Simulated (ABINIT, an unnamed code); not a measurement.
# SiC (P6_3mc): one start, several treatments of the self-energy

Aim: compare treatments of exchange, screening and correlation for the gap of SiC (P6_3mc).

Method: PBE and many-body steps on it, plane waves, in ABINIT 10.8.3.

**What was measured.**

- Gap 3 eV: optical absorption onset, approximate; UV-Vis-NIR transmission; bulk crystal (400 micron semi-insulating 6H-SiC wafer) (“Effects of energetic ion irradiation on WSe2/SiC heterostructures”, 2017, pmc:5482891).

- Gap 3.03 eV: indirect gap, experimental literature value; quoted from earlier experiment; bulk crystal (quoted in “Charge spill-out and work function of few-layer graphene on SiC(0001)”, 2018, arxiv:1806.04908).

- Gap 3.02 eV: band gap at cryogenic temperature; bulk crystal (literature value) (quoted in “Silicon carbide diodes for neutron detection”, 2020, arxiv:2009.14696).

## Step 1: The starting structure

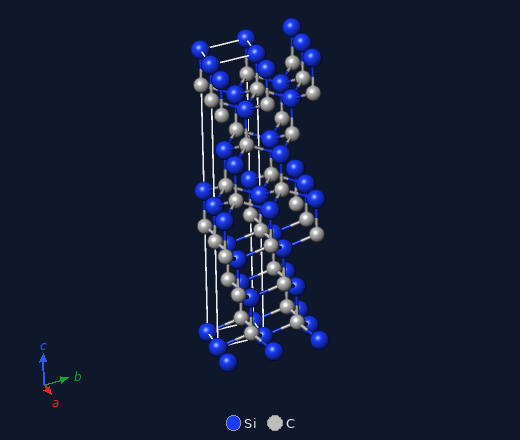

The starting structure, seen slightly off an axis (silicon blue, carbon light grey). 2×2×1 cells are drawn. Bonds to atoms that aren't drawn are left out. Some periodic images of atoms are drawn too.

The cell and positions are those that the Materials Project relaxed with its own functionals (PBE, PBE+U or r2SCAN), kept fixed.

## Step 2: Empty states on the mesh, 3×3×1 mesh, 537 bands

This step: ABINIT 10.8.3; DFT, PBE, plane waves, norm-conserving pseudopotentials.

The sums over transitions need many empty states on a uniform mesh; this step solves for them.

File run.abi:

```
acell 3*1.0 Angstrom
rprim 
  3.076621010229 -0.000000000007 0.000000000000
  -1.538310505109 2.664431952678 0.000000000000
  0.000000000000 0.000000000000 15.098084320000
ntypat 2
znucl 14 6
natom 12
typat 1 1 1 1 1 1 2 2 2 2 2 2
xred 
  0.333333333333 0.666666666667 0.832986150000
  0.666666666667 0.333333333333 0.332986150000
  0.666666666667 0.333333333333 0.666500600000
  0.333333333333 0.666666666667 0.166500600000
  0.000000000000 0.000000000000 0.499729420000
  0.000000000000 0.000000000000 0.999729420000
  0.000000000000 0.000000000000 0.874366410000
  0.000000000000 0.000000000000 0.374366410000
  0.333333333333 0.666666666667 0.707996780000
  0.666666666667 0.333333333333 0.207996780000
  0.666666666667 0.333333333333 0.541521640000
  0.333333333333 0.666666666667 0.041521640000
pp_dirpath "pseudos"
pseudos "Si.upf, C.upf"
ecut 37
ngkpt 3 3 1
nshiftk 1
shiftk 0 0 0
kptopt 1
chksymbreak 0
iscf -2
irdden 1
istwfk *1
nband 537
nbdbuf 48
tolwfr 1e-09
nstep 60
prtvol 0
indata_prefix "in"
outdata_prefix "out"
tmpdata_prefix "tmp"
```

Run with:

```sh
> OMP_NUM_THREADS=2 mpirun -n 3 abinit run.abi > log
```

Numbers of over 12 decimals in the logs are rounded to 6 here.

Output:

```text
.Version 10.8.3 of ABINIT. v10.8.2 released Aug 2026.

 Symmetries : space group P6_3 m c (#186); Bravais hP (primitive hexag.)
[... echo of the input left out ...]
== DATASET  1 ==================================================================
-   mpi_nproc: 3, omp_nthreads: 2 (-1 if OMP is not activated)

--- !DatasetInfo
iteration_state: {dtset: 1, }
dimensions: {natom: 12, nkpt: 3, mband: 537, nsppol: 1, nspinor: 1, nspden: 1, mpw: 9054, }
cutoff_energies: {ecut:  37.0, pawecutdg:  -1.0, }
[...]
5.22532    5.23319    5.23681    5.23684    5.24016    5.24024    5.24607    5.25524
   5.25568    5.25844    5.25896    5.26869    5.27033    5.27703    5.28173    5.28445
   5.29208
 prteigrs : prtvol=0 or 1, do not print more k-points.

== END DATASET(S) ==============================================================
================================================================================

 -outvars: echo values of variables after computation  --------
            nband         537
             nkpt           3
          spgroup         186
 [... the other variables as echoed above ...]

 Calculation completed.
```

It took 5 min on 3 MPI ranks of Arm Neoverse V1, shared host; peak memory 0.55 GiB.

Numbers from this step:

| Property | Result |
| --- | --- |
| gap | 2.828 eV |
| k of the valence top | 0, 0, 0 |
| k of the conduction bottom | 0.3333, 0, 0 |
| least direct gap | 3.654 eV |
| k points computed | 3 |
| lowest point of the top converged band, above the valence top | 125.0222 eV |

On this mesh the gap is 2.828 eV.

The density comes from a self-consistent run that is not shown.

## Step 3: Screening, 3×3×1 mesh, 213 bands, screening to 141.5 eV

The RPA dielectric matrix is built and inverted for each q.

This step: RPA screening on PBE, plane waves, norm-conserving pseudopotentials.

run.abi, as its differences from that of step 2:

```diff
@@ -30,10 +30,11 @@
 chksymbreak 0
-iscf -2
-irdden 1
 istwfk *1
-nband 537
-nbdbuf 48
-tolwfr 1e-09
-nstep 60
-prtvol 0
+occopt 1
+irdwfk 1
+optdriver 3
+nband 213
+ecuteps 5.2
+inclvkb 2
+awtr 1
+symchi 1
 indata_prefix "in"
```

Run with:

```sh
> OMP_NUM_THREADS=1 mpirun -n 8 abinit run.abi > log
```

Output:

```text
.Version 10.8.3 of ABINIT. v10.8.2 released Aug 2026.

 Symmetries : space group P6_3 m c (#186); Bravais hP (primitive hexag.)
[... echo of the input left out ...]
== DATASET  1 ==================================================================
-   mpi_nproc: 8, omp_nthreads: 1 (-1 if OMP is not activated)

--- !DatasetInfo
iteration_state: {dtset: 1, }
dimensions: {natom: 12, nkpt: 3, mband: 213, nsppol: 1, nspinor: 1, nspden: 1, mpw: 9054, }
cutoff_energies: {ecut:  37.0, pawecutdg:  -1.0, }
electrons: {nelect:   4.80000000E+01, charge:   0.00000000E+00, occopt:   1.00000000E+00, tsmear:   1.00000000E-02, }

 SCREENING: Calculation of the susceptibility and dielectric matrices

 Based on a program developped by R.W. Godby, V. Olevano, G. Onida, and L. Reining.
 Incorporated in ABINIT by V. Olevano, G.-M. Rignanese, and M. Torrent.
.Using double precision arithmetic ; gwpc =  8

[... cell and pseudopotentials left out ...]
--------------------------------------------------------------------------------

 ==== K-mesh for the wavefunctions ====
 Number of points in the irreducible wedge :     3
[... list of points left out ...]
 Together with 12 symmetry operations and time-reversal symmetry
 yields     9 points in the full Brillouin Zone.

 ==== Q-mesh for the screening function ====
 Number of points in the irreducible wedge :     3
[... list of points left out ...]
 Together with 12 symmetry operations and time-reversal symmetry
 yields     9 points in the full Brillouin Zone.

 setmesh: FFT mesh size selected  =    20x   20x  108
          total number of points  =        43200

 vcoul_init : cutoff-mode = AUXILIARY_FUNCTION
 q-points for optical limit:   1
     1)      0.000010    0.000020    0.000030

- screening: taking advantage of time-reversal symmetry
- Maximum band index for partially occupied states nbvw = 24
- Remaining bands to be divided among processors   nbcw = 189
- Number of bands treated by each node ~23

 Number of electrons calculated from density =   48.0000; Expected =   48.0000
 average of density, n =  0.057470
 r_s =    1.6075
 omega_plasma =   23.1248 [eV]

 calculating chi0 at frequencies [eV] :
  1    0.000000E+00    0.000000E+00
  2    0.000000E+00    2.312478E+01

--------------------------------------------------------------------------------
  q-point number  1        q = ( 0.000000, 0.000000, 0.000000) [r.l.u.]
--------------------------------------------------------------------------------
[... chi0 elements left out ...]
 For q-point:  0.000010 0.000020 0.000030
  dielectric constant =   9.7772
  dielectric constant without local fields =  10.6824

  Average fulfillment of the sum rule on Im[epsilon] for q-point    1 :     85.79  [%]
[... wings left out ...]
  q-point number  2        q = ( 0.333333, 0.000000, 0.000000) [r.l.u.]
--------------------------------------------------------------------------------
[... chi0 elements left out ...]
  Average fulfillment of the sum rule on Im[epsilon] for q-point    2 :     80.91  [%]

 [... 1 further q-points ...]
```

Wall time 34 s (8 MPI ranks); peak memory 2.4 GiB; 4.6 min of CPU time.

Numbers from this step:

```yaml
eps_infinity_with_local_fields_on_this_mesh_along_the_program_s_q_direction: 9.777
the_same_without_local_fields: 10.68
plasma_frequency: 23.12 eV
plane_waves_in_the_screening_matrix: 431
```

Local fields lower ε∞ by 8 %. On a Γ-centred mesh this coarse the value itself is usually too large, while a short band sum pulls it down.

## Step 4: G0W0, Godby-Needs plasmon pole

The self-energy is evaluated for the states that the input lists, and the levels follow from it, in one-shot runs by the linearised quasiparticle equation.

This step: G0W0 on PBE, plane waves, norm-conserving pseudopotentials.

run.abi, as its differences from that of step 3:

```diff
@@ -33,8 +33,17 @@
 irdwfk 1
-optdriver 3
+optdriver 4
 nband 213
+gwcalctyp 0
+ecutsigx 37
+symsigma 1
+nkptgw 2
+kptgw 
+  0.0000000000 0.0000000000 0.0000000000
+  0.3333333333 0.0000000000 0.0000000000
+bdgw 
+  23 26
+  23 26
 ecuteps 5.2
-inclvkb 2
-awtr 1
-symchi 1
+irdscr 1
+ppmodel 1
 indata_prefix "in"
```

Output:

```text
.Version 10.8.3 of ABINIT. v10.8.2 released Aug 2026.

 Symmetries : space group P6_3 m c (#186); Bravais hP (primitive hexag.)
[... echo of the input left out ...]
== DATASET  1 ==================================================================
-   mpi_nproc: 8, omp_nthreads: 1 (-1 if OMP is not activated)

--- !DatasetInfo
iteration_state: {dtset: 1, }
dimensions: {natom: 12, nkpt: 3, mband: 213, nsppol: 1, nspinor: 1, nspden: 1, mpw: 9054, }
cutoff_energies: {ecut:  37.0, pawecutdg:  -1.0, }
electrons: {nelect:   4.80000000E+01, charge:   0.00000000E+00, occopt:   1.00000000E+00, tsmear:   1.00000000E-02, }

 SIGMA: Calculation of the GW corrections

 Based on a program developped by R.W. Godby, V. Olevano, G. Onida, and L. Reining.
 Incorporated in ABINIT by V. Olevano, G.-M. Rignanese, and M. Torrent.
.Using double precision arithmetic ; gwpc =  8

[... cell and pseudopotentials left out ...]
--------------------------------------------------------------------------------

 ==== K-mesh for the wavefunctions ====
 Number of points in the irreducible wedge :     3
[... list of points left out ...]
 Together with 12 symmetry operations and time-reversal symmetry
 yields     9 points in the full Brillouin Zone.

 ==== Q-mesh for screening function ====
 Number of points in the irreducible wedge :     3
[... list of points left out ...]
 Together with 12 symmetry operations and time-reversal symmetry
 yields     9 points in the full Brillouin Zone.

 vcoul_init : cutoff-mode = AUXILIARY_FUNCTION
 q-points for optical limit:   1
     1)      0.000010    0.000020    0.000030
 setmesh: FFT mesh size selected  =    27x   27x  160
          total number of points  =       116640

 Number of electrons calculated from density =   48.0000; Expected =   48.0000
 average of density, n =  0.057470
 r_s =    1.6075
 omega_plasma =   23.1248 [eV]

 === KS Band Gaps ===
  >>>> For spin  1
   Minimum direct gap =   3.6536 [eV], located at k-point      :   0.3333  0.0000  0.0000
   Fundamental gap    =   2.8282 [eV], Top of valence bands at :   0.0000  0.0000  0.0000
                                       Bottom of conduction at :   0.3333  0.0000  0.0000
 SIGMA fundamental parameters:
 PLASMON POLE MODEL  1
 number of plane-waves for SigmaX                 8941
 number of plane-waves for SigmaC and W            431
 number of plane-waves for wavefunctions          8941
 number of bands                                   213
 number of independent spin polarizations            1
 number of spinorial components                      1
 number of k-points in IBZ                           3
 number of q-points in IBZ                           3
 number of symmetry operations                      12
 number of k-points in BZ                            9
 number of q-points in BZ                            9
 number of frequencies for dSigma/dE                 9
 frequency step for dSigma/dE [eV]                0.25
 number of omega for Sigma on real axis              0
 max omega for Sigma on real axis  [eV]           0.00
 zcut for avoiding poles [eV]                     0.10

 EPSILON^-1 parameters (SCR file):
 dimension of the eps^-1 matrix on file            431
 dimension of the eps^-1 matrix used               431
 number of plane-waves for wavefunctions          8941
 number of bands                                   213
 number of q-points in IBZ                           3
 number of frequencies                               2
 number of real frequencies                          1
 number of imag frequencies                          1

 matrix elements of self-energy operator (all in [eV])

 Perturbative Calculation

--- !SelfEnergy_ee
iteration_state: {dtset: 1, }
kpoint     : [   0.000,    0.000,    0.000, ]
spin       : 1
KS_gap     :    5.203
QP_gap     :    6.064
Delta_QP_KS:    0.861
data: !SigmaeeData |
     Band     E0 <VxcDFT>   SigX SigC(E0)      Z dSigC/dE  Sig(E)    E-E0       E
       23   6.915 -15.016 -18.354   2.893   0.791  -0.265 -15.368  -0.351   6.563
       24   6.915 -15.016 -18.354   2.893   0.791  -0.265 -15.368  -0.351   6.563
       25  12.118 -12.104  -6.525  -4.943   0.801  -0.248 -11.594   0.510  12.628
       26  12.288 -12.048  -6.439  -4.983   0.801  -0.248 -11.547   0.501  12.789

--- !SelfEnergy_ee
iteration_state: {dtset: 1, }
kpoint     : [   0.333,    0.000,    0.000, ]
spin       : 1
KS_gap     :    3.654
QP_gap     :    4.409
Delta_QP_KS:    0.756
data: !SigmaeeData |
     Band     E0 <VxcDFT>   SigX SigC(E0)      Z dSigC/dE  Sig(E)    E-E0       E
       23   5.831 -14.388 -17.676   2.733   0.792  -0.263 -14.827  -0.439   5.391
       24   6.089 -14.661 -18.246   2.995   0.789  -0.267 -15.127  -0.466   5.624
       25   9.743 -10.729  -5.997  -4.376   0.814  -0.228 -10.439   0.290  10.033
       26   9.831 -10.679  -5.901  -4.405   0.814  -0.228 -10.376   0.304  10.134

== END DATASET(S) ==============================================================
================================================================================

 -outvars: echo values of variables after computation  --------
           etotal      0.0000000000E+00
            nband         213
             nkpt           3
          spgroup         186
 [... the other variables as echoed above ...]

 Calculation completed.
```

The job ended after 14 s (8 MPI ranks; peak memory 1.6 GiB).

This step gave:

```
G0W0 gap on the points computed              : 3.470 eV
starting gap on the mesh                     : 2.828 eV
k of the valence top                         : 0, 0, 0
k of the conduction bottom                   : 0.3333, 0, 0
Z at the valence top                         : 0.791
Z at the conduction bottom                   : 0.814
least direct G0W0 gap on the computed points : 4.409 eV
```

The gap on the mesh goes from 2.83 eV to 3.47 eV, a correction of +0.64 eV.

## Step 5: G0W0, von der Linden-Horsch plasmon pole

run.abi, as its differences from that of step 4:

```diff
@@ -47,3 +47,3 @@
 irdscr 1
-ppmodel 1
+ppmodel 3
 indata_prefix "in"
```

Output:

```text
.Version 10.8.3 of ABINIT. v10.8.2 released Aug 2026.

 Symmetries : space group P6_3 m c (#186); Bravais hP (primitive hexag.)
[... echo of the input left out ...]
== DATASET  1 ==================================================================
-   mpi_nproc: 8, omp_nthreads: 1 (-1 if OMP is not activated)

--- !DatasetInfo
iteration_state: {dtset: 1, }
dimensions: {natom: 12, nkpt: 3, mband: 213, nsppol: 1, nspinor: 1, nspden: 1, mpw: 9054, }
cutoff_energies: {ecut:  37.0, pawecutdg:  -1.0, }
electrons: {nelect:   4.80000000E+01, charge:   0.00000000E+00, occopt:   1.00000000E+00, tsmear:   1.00000000E-02, }

 SIGMA: Calculation of the GW corrections

 Based on a program developped by R.W. Godby, V. Olevano, G. Onida, and L. Reining.
 Incorporated in ABINIT by V. Olevano, G.-M. Rignanese, and M. Torrent.
.Using double precision arithmetic ; gwpc =  8

[... cell and pseudopotentials left out ...]
--------------------------------------------------------------------------------

 ==== K-mesh for the wavefunctions ====
 Number of points in the irreducible wedge :     3
[... list of points left out ...]
 Together with 12 symmetry operations and time-reversal symmetry
 yields     9 points in the full Brillouin Zone.

 ==== Q-mesh for screening function ====
 Number of points in the irreducible wedge :     3
[... list of points left out ...]
 Together with 12 symmetry operations and time-reversal symmetry
 yields     9 points in the full Brillouin Zone.

 vcoul_init : cutoff-mode = AUXILIARY_FUNCTION
 q-points for optical limit:   1
     1)      0.000010    0.000020    0.000030
 setmesh: FFT mesh size selected  =    27x   27x  160
          total number of points  =       116640

 Number of electrons calculated from density =   48.0000; Expected =   48.0000
[...]
number of omega for Sigma on real axis              0
 max omega for Sigma on real axis  [eV]           0.00
 zcut for avoiding poles [eV]                     0.10

 EPSILON^-1 parameters (SCR file):
 dimension of the eps^-1 matrix on file            431
 dimension of the eps^-1 matrix used               431
 number of plane-waves for wavefunctions          8941
 number of bands                                   213
 number of q-points in IBZ                           3
 number of frequencies                               2
 number of real frequencies                          1
 number of imag frequencies                          1

 matrix elements of self-energy operator (all in [eV])

 Perturbative Calculation

--- !SelfEnergy_ee
iteration_state: {dtset: 1, }
kpoint     : [   0.000,    0.000,    0.000, ]
spin       : 1
KS_gap     :    5.203
QP_gap     :    6.079
Delta_QP_KS:    0.876
data: !SigmaeeData |
     Band     E0 <VxcDFT>   SigX SigC(E0)      Z dSigC/dE  Sig(E)    E-E0       E
       23   6.915 -15.016 -18.354   2.663   0.814  -0.228 -15.566  -0.550   6.365
       24   6.915 -15.016 -18.354   2.663   0.814  -0.228 -15.566  -0.550   6.365
       25  12.118 -12.104  -6.525  -5.184   0.826  -0.211 -11.778   0.327  12.444
[...]
--- !SelfEnergy_ee
iteration_state: {dtset: 1, }
kpoint     : [   0.333,    0.000,    0.000, ]
spin       : 1
KS_gap     :    3.654
QP_gap     :    4.390
Delta_QP_KS:    0.737
data: !SigmaeeData |
     Band     E0 <VxcDFT>   SigX SigC(E0)      Z dSigC/dE  Sig(E)    E-E0       E
[...]
25   9.743 -10.729  -5.997  -4.674   0.836  -0.196 -10.680   0.049   9.792
       26   9.831 -10.679  -5.901  -4.702   0.836  -0.196 -10.616   0.064   9.894

== END DATASET(S) ==============================================================
================================================================================

 -outvars: echo values of variables after computation  --------
           etotal      0.0000000000E+00
            nband         213
             nkpt           3
          spgroup         186
 [... the other variables as echoed above ...]

 Calculation completed.
```

Run time: 9.3 s. Hardware: 8 MPI ranks; peak memory 1.4 GiB.

This step gave:

| Quantity | Value |
| --- | --- |
| G0W0 gap on the points computed | 3.427 eV |
| starting gap on the mesh | 2.828 eV |
| k of the valence top | 0, 0, 0 |
| k of the conduction bottom | 0.3333, 0, 0 |
| Z at the valence top | 0.814 |
| Z at the conduction bottom | 0.836 |
| least direct G0W0 gap on the computed points | 4.391 eV |

Against G0W0 in ABINIT (3×3×1 mesh, 213 bands, screening to 141.5 eV, Godby-Needs plasmon pole), the gap moves by −0.043 eV.

## Step 6: G0W0, Engel-Farid plasmon pole

run.abi, as its differences from that of step 5:

```diff
@@ -47,3 +47,3 @@
 irdscr 1
-ppmodel 3
+ppmodel 4
 indata_prefix "in"
```

Output:

```text
.Version 10.8.3 of ABINIT. v10.8.2 released Aug 2026.

 Symmetries : space group P6_3 m c (#186); Bravais hP (primitive hexag.)
[... echo of the input left out ...]
== DATASET  1 ==================================================================
-   mpi_nproc: 8, omp_nthreads: 1 (-1 if OMP is not activated)

--- !DatasetInfo
iteration_state: {dtset: 1, }
dimensions: {natom: 12, nkpt: 3, mband: 213, nsppol: 1, nspinor: 1, nspden: 1, mpw: 9054, }
cutoff_energies: {ecut:  37.0, pawecutdg:  -1.0, }
[...]
Band     E0 <VxcDFT>   SigX SigC(E0)      Z dSigC/dE  Sig(E)    E-E0       E
[...]
25   9.743 -10.729  -5.997  -4.550   0.821  -0.218 -10.579   0.150   9.893
       26   9.831 -10.679  -5.901  -4.577   0.821  -0.217 -10.515   0.165   9.995

== END DATASET(S) ==============================================================
================================================================================

 -outvars: echo values of variables after computation  --------
           etotal      0.0000000000E+00
            nband         213
             nkpt           3
          spgroup         186
 [... the other variables as echoed above ...]

 Calculation completed.
```

Wall time 9.2 s (8 MPI ranks); peak memory 1.4 GiB; 73 s of CPU time.

Numbers from this step:

* G0W0 gap on the points computed: 3.515 eV
* starting gap on the mesh: 2.828 eV
* k of the valence top: 0, 0, 0
* k of the conduction bottom: 0.3333, 0, 0
* least direct G0W0 gap on the computed points: 4.466 eV

Against G0W0 in ABINIT (3×3×1 mesh, 213 bands, screening to 141.5 eV, Godby-Needs plasmon pole), the gap moves by +0.045 eV.

[end of part 1 of 2]

[Paths, hosts, dates, memory and timing lines, banners, echoed tables and standing remarks are left out of the program output.]

[Logs are printed without paths, hosts, clocks, repeated set-up lines and the standing remarks that a program may print on its own settings, such as how far it seeks lower states.]

[Runs of the session that timed out or met a known fault of the program may be left out.]

[Hosts, paths, dates, database ids (printed as entryN), source tags and the programs' standing remarks are cut or masked in the printed files.]

[G0W0 gaps are taken among the corrected bands and points alone; a level outside them can change the order at an edge.]

[Where the unnamed code stands beside ABINIT at settings called matched, ABINIT's density can come from a denser mesh and the files from another edition; pairs whose starting gaps differed by over 0.03 eV were left out, so agreement reads better than it is.]
